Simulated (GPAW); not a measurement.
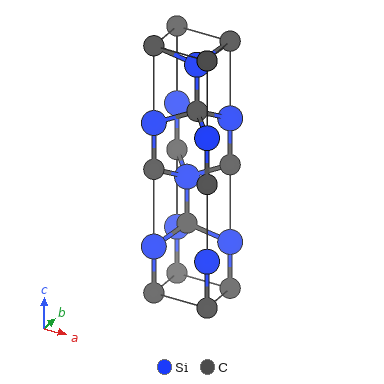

System: SiC, space group P6_3mc (No. 186). The picture shows the conventional cell.

The given structure:
```xyz
8
Lattice="3.0757 0.0000 0.0000 -1.5378 2.6636 0.0000 0.0000 0.0000 10.0706" Properties=species:S:1:pos:R:3 pbc="T T T"
Si    0.0000    0.0000    1.8922
Si    0.0000    0.0000    6.9275
Si    0.0000    1.7758    4.4094
Si    1.5378    0.8879    9.4447
C     0.0000    0.0000    0.0046
C     0.0000    0.0000    5.0400
C     0.0000    1.7758    2.5157
C     1.5378    0.8879    7.5510
```

How it was computed, with GPAW 26.7.0: PAW DFT in plane waves, on a grid or in atomic orbitals, no spin polarisation; energies at scaled volumes of the given cell, shape and fractions fixed, counted from the fit's minimum, third-order Birch-Murnaghan fit. Level: vdW-DF.

k mesh 6×6×2; occupations Fermi–Dirac; smearing width 0.05 eV; potentials GPAW PAW data sets (gpaw data 1.2.1); wave cutoff 800 eV; program settings basis pw.

What does the calculation give for the energy against volume? The volume takes the values 9.69, 9.90, 10.11, 10.31, 10.52, 10.73, 10.93 Å³/atom.

A third-order Birch–Murnaghan fit gives V0 = 10.81 Å³/atom, B0 = 202 GPa and B′ = 3.8. The energy is 86.92 meV/atom at volume 9.69 Å³/atom and 0.79 meV/atom at 10.93 Å³/atom; the lowest computed point is at volume 10.73 Å³/atom (0.48 meV/atom), in a single well.

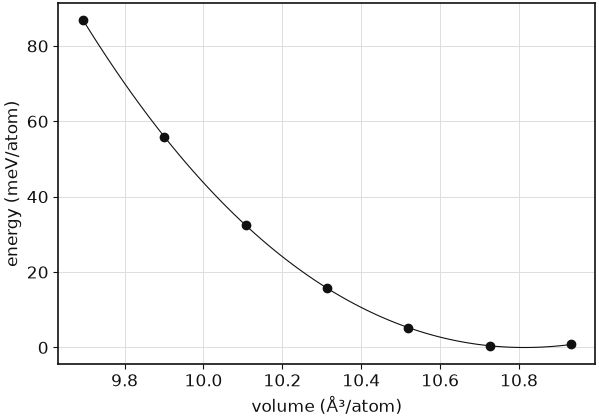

Note: coarse k mesh; shape and atomic fractions are frozen while scaling, which makes layered, chain and framework solids too stiff.

Timing: the vdW-DF equation of state behind this (8 atoms in its input) took 4.9 min of wall time on one thread of Intel Xeon Platinum 8488C (Sapphire Rapids). The host was shared, so the time is rough.
